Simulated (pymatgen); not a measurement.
# Replacing Si by Ti in HoSi₂: what the powder lines tell

HoSi₂, hexagonal, space group P6/mmm (No. 191), with a = 3.816 Å and c = 4.107 Å. Kinematic patterns for neutrons of 1.5402 Å, with 30 % of the Si atoms replaced at random by Ti. Each pattern is scaled to its strongest line.

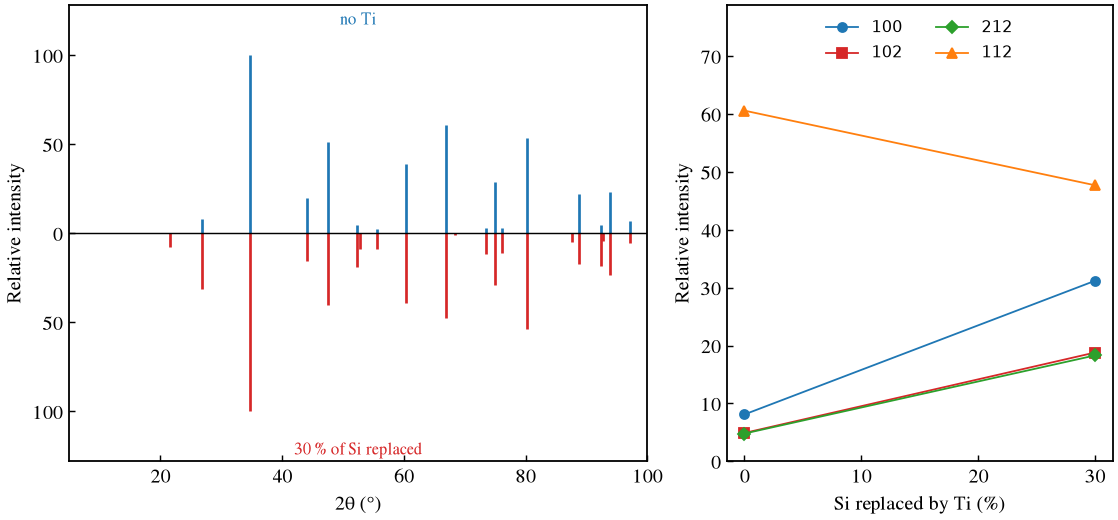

(100) at 26.95° changes most, from 8 % of the strongest line to 31 %. For neutrons Si has a scattering length of 4.1 fm and Ti one of −3.4 fm, so the site's average goes to 1.9 fm. The cell was kept fixed, so the lines stay where they are; in a real solid solution the lattice constants would change too and shift them.

Unless a measurement is named, the values are calculated.

Run times and hardware (pymatgen, neutron powder pattern, HoSi2): 2 runs, 1.5 to 1.6 s each, on 1 thread of Arm Neoverse V1, shared host.
